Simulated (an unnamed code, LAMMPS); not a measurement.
# Se in place of S at several sites of amorphous Cd12Hg24S36 (72 atoms): runs compared

At which site of amorphous Cd12Hg24S36 (72 atoms) does Se in place of S cost least, and what about the site decides it?

Computed with the unnamed code: Kohn-Sham DFT, LDA, PAW (set soft_2), plane waves.

## Step 1: The cell as built

The cell holds 72 atoms: 12 Cd, 24 Hg and 36 S. Cell: a = 12.348 Å, b = 12.348 Å, c = 12.348 Å, α = 90.0°, β = 90.0°, γ = 90.0°. 72 atoms (12 Cd, 24 Hg, 36 S) placed at random at 6.45 g/cm³, melted at 2500 K for 10 ps at fixed volume with the Stillinger-Weber II-VI potential (Zhou et al., Phys. Rev. B 88, 085309 (2013)). Quenched from 2500 K to 100 K at 1000 K/ps and fixed volume, held 5 ps, then minimised at fixed cell.

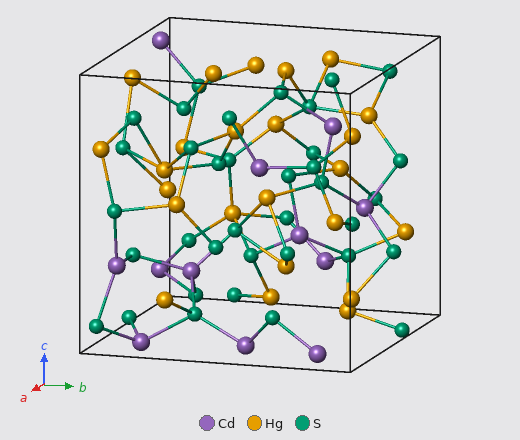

The cell as built.

Limits known from the start: The quench rate of 1000 K/ps is many orders above laboratory rates, so the cell is likely richer in defects and strain than a real sample. The network of bonds at the start is that of the classical potential that made the cell, and needn't be the one that DFT or experiment would give. Only the Γ point is sampled, in a cell whose shortest periodic width is 12 Å. Spin–orbit coupling is left out, which matters for the levels of the heavy elements.

## Step 2: The reference run

The reference is a single point at the end of the relaxation.

Every defect cell starts from the geometry of this run and is relaxed in the fixed cell.

Its input, with most atom lines left out:

```yaml
crystal:
  lattice:
    - [12.3485, 0.0, 0.0]
    - [0.0, 12.3485, 0.0]
    - [0.0, 0.0, 12.3485]
  atoms:
    - { symbol: Cd, position: [0.37415, 0.6113, 0.23572] }
    - { symbol: Cd, position: [0.38338, 0.06984, 0.21527] }
    - { symbol: Cd, position: [0.64789, 0.29482, 0.24679] }
    - { symbol: Cd, position: [0.03189, 0.63158, 0.75214] }
    - { symbol: Cd, position: [0.10261, 0.05076, 0.09479] }
    - { symbol: Cd, position: [0.03965, 0.62773, 0.23517] }
    - { symbol: Cd, position: [0.73471, 0.71054, 0.70094] }
    [... atom lines 8 to 72 left out ...]
kpoints:
  mp_grid: { grid: [1, 1, 1] }
hamiltonian:
  xc: lda
scf:
  occupations: { method: fermi_dirac, width: 0.025 }
output:
  forces: true
  stress: true
  populations: true
  dos:
    method: { smearing: { sigma: 0.15 } }
    de: 0.1
    projected: { site_lists: { Cd: [Cd], Hg: [Hg], S: [S] } }
  eigenvalues: true
  write_density: true
  write_potential: true
  volumetric_format: npy
  elf: true
```

* free energy per atom: -6295.3526 eV/atom
* r.m.s. force component: 0.01021 eV/Å
* pressure: -1.08 GPa

Filled and empty levels are parted by 1.23 eV (at Γ alone); a local or semilocal functional tends to put such gaps too low. In a disordered cell it changes from sample to sample, and tail or defect levels can set it.

## Step 3: The runs

Each row is one run, on 4 threads of Arm Neoverse V1, shared host. The free energy is the program's total, comparable only between runs with the same functional, potentials and atoms.

| run | atoms | outcome | ionic steps, all passes | free energy (eV) | time | host memory (GiB) |
| --- | --- | --- | --- | --- | --- | --- |
| Single point at the start | 72 | converged | - | -453242.252 | 36 s | 2.6 |
| Relaxation | 72 | converged | 52 | -453265.389 | 19 min | 2.7 |
| Single point at the relaxed geometry | 72 | converged | - | -453265.389 | 47 s | 2.7 |
| Se on a site of S, site S69 | 72 | converged | 4 | -457779.024 | 2.1 min | 2.8 |
| Se on a site of S, site S70 | 72 | converged | 4 | -457779.088 | 2.3 min | 2.8 |
| Se on a site of S, site S72 | 72 | converged | 4 | -457779.124 | 2.2 min | 2.8 |
| Se on a site of S, site S49 | 72 | converged | 4 | -457779.038 | 2.3 min | 2.8 |
| Se on a site of S, site S62 | 72 | converged | 4 | -457779.146 | 2.4 min | 2.8 |
| Se on a site of S, site S53 | 72 | converged | 6 | -457779.070 | 3.4 min | 2.8 |

Local excerpt of 13 atoms (numbers count through the whole input) about site S62, the cheapest one, after relaxation; x, y, z are measured from there.

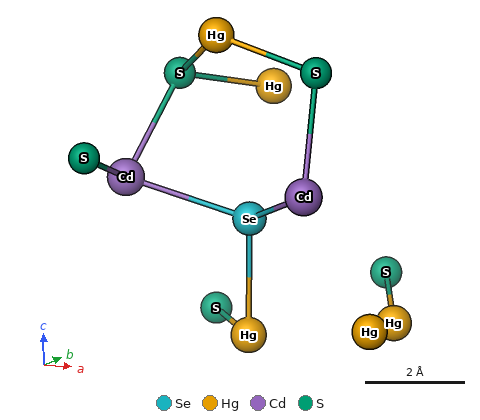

The atoms of the table, within 4.2 Å (arrows a, b, c point along x, y, z); some may hide others.

| atom | x | y | z | distance (Å) | bonds |
| --- | --- | --- | --- | --- | --- |
| Se62 | 0.03 | 0.12 | 0.05 | 0.13 | 3 |
| Hg15 | -0.18 | 0.37 | -2.43 | 2.46 | 3 |
| Cd1 | 2.07 | -1.23 | 0.92 | 2.58 | 3 |
| Cd6 | -2.21 | -1.00 | 0.93 | 2.59 | 4 |
| S49 | -1.98 | 0.90 | 2.75 | 3.51 | 3 |
| Hg26 | 2.52 | 1.61 | -2.18 | 3.70 | 1 |
| Hg25 | -0.93 | 2.90 | 2.20 | 3.75 | 2 |
| S47 | -1.99 | 2.26 | -2.37 | 3.83 | 4 |
| Hg14 | 3.38 | -0.91 | -1.82 | 3.95 | 0 |
| S38 | 2.14 | -0.76 | 3.42 | 4.11 | 3 |
| Hg19 | -0.12 | -0.85 | 4.03 | 4.12 | 2 |
| S43 | 1.16 | 3.71 | -1.64 | 4.22 | 4 |
| S72 | -1.84 | -3.36 | 1.79 | 4.23 | 3 |

The column of bonds counts only the pairs S-S within 2.37 Å, S-Hg within 2.77 Å, S-Cd within 2.93 Å, Hg-Se within 2.95 Å, Cd-Se within 3.09 Å; other neighbours, such as metal atoms beside each other in a compound, aren't counted, and periodic images can show an atom twice.

## Step 4: The sites compared

All these cells hold the same atoms, so their energies can be compared with no chemical potential.

| site | neighbours | mean distance (Å) | atoms within 6 Å | energy over the best site (eV) | before relaxation (eV) | gain on relaxing (eV) |
| --- | --- | --- | --- | --- | --- | --- |
| S62 | Cd2Hg | 2.46 | 34 | 0.00 | 0.00 | 0.15 |
| S72 | CdHg2 | 2.53 | 35 | 0.02 | 0.00 | 0.12 |
| S70 | Cd3Hg | 2.55 | 34 | 0.06 | 0.06 | 0.14 |
| S53 | CdS | 2.28 | 37 | 0.08 | 0.17 | 0.24 |
| S49 | CdHg2 | 2.48 | 33 | 0.11 | 0.12 | 0.16 |
| S69 | S2 | 2.07 | 34 | 0.12 | 0.33 | 0.36 |

Neighbours are those of the relaxed host within 2.37 Å (S-S), 2.77 Å (S-Hg), 2.93 Å (S-Cd); other pairs aren't counted.

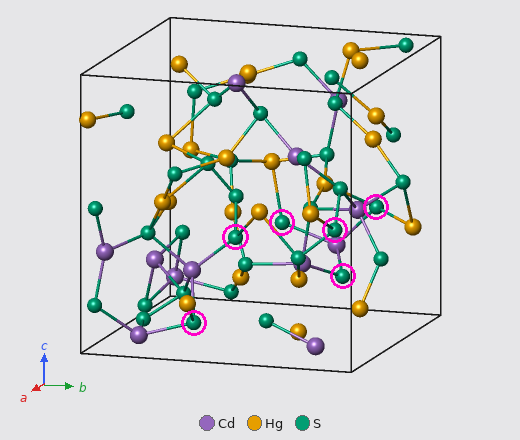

The relaxed cell with the tried sites ringed. Bonds to atoms that aren't drawn are left out.

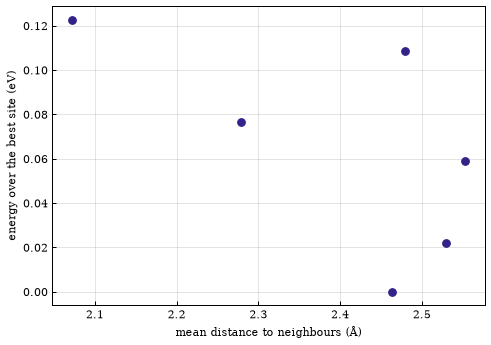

Site energy against the site's surroundings.

## Step 5: Findings

The cheapest site is S62 (3 neighbours, Cd2Hg); the dearest, S69 (2 neighbours, S2), costs 0.12 eV more. By coordination the energies over the best site are 0.08 to 0.12 eV with 2 neighbours, 0.00 to 0.11 eV with 3 neighbours and 0.06 eV with 4 neighbours. Relaxation changes the order: the best site before relaxing was S72.

**Limits.** Defects are neutral and interact with their images. In a disordered cell the relaxation can also rearrange atoms far from the site. Only 6 of the 36 S sites were tried; unless symmetry makes the others alike to these, a cheaper one may exist.

The DFT runs together took 35 min of wall time.

[Logs are printed without paths, hosts, clocks, repeated set-up lines and the standing remarks that a program may print on its own settings, such as how far it seeks lower states.]

[Hosts, paths, dates, database ids (printed as entryN), source tags and the programs' standing remarks are cut or masked in the printed files.]
